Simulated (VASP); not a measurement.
# Ni₂Si: density of states

Ni₂Si, hexagonal, space group P6₃/mmc (No. 194), a = 3.836 Å and c = 4.866 Å. An LDA calculation by VASP (a plane-wave cutoff of 450 eV and 14 × 14 × 10 k-points). The cell was relaxed with LDA. Zero is the Fermi level.

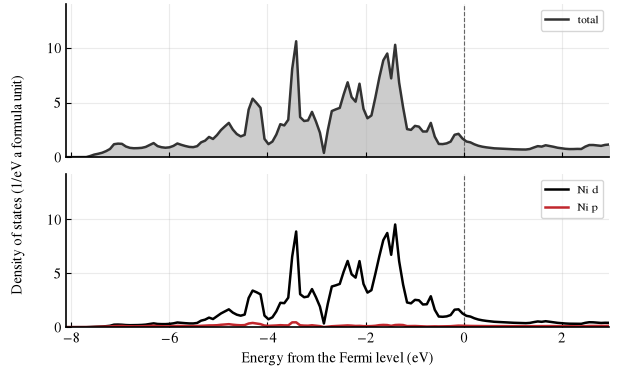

At the Fermi level there are 1.6 states per eV and formula unit; within 0.3 eV of it the states are mostly Ni d (about 75 %). By $\gamma = \pi^2 k_B^2 N(E_F)/3$ this means an electronic heat capacity of 3.7 mJ/(mol K²) times the temperature, before electron–phonon coupling raises it. The filled states reach without a break from zero down to about −7.6 eV and hold 22 electrons a formula unit; taken together they are mostly Ni d (about 75 %). The run's other 2 electrons a formula unit lie deeper. Shares are parts of the total, and like the curves by orbital they count only what lies inside spheres round the atoms.

The run (VASP, SCF and DOS, LDA, spin-polarised, SiNi2, 6 atoms, k-mesh 14×14×10, cutoff 450 eV) took 2.5 min on 2 MPI ranks of Intel Xeon 6975P-C (Granite Rapids), shared host.
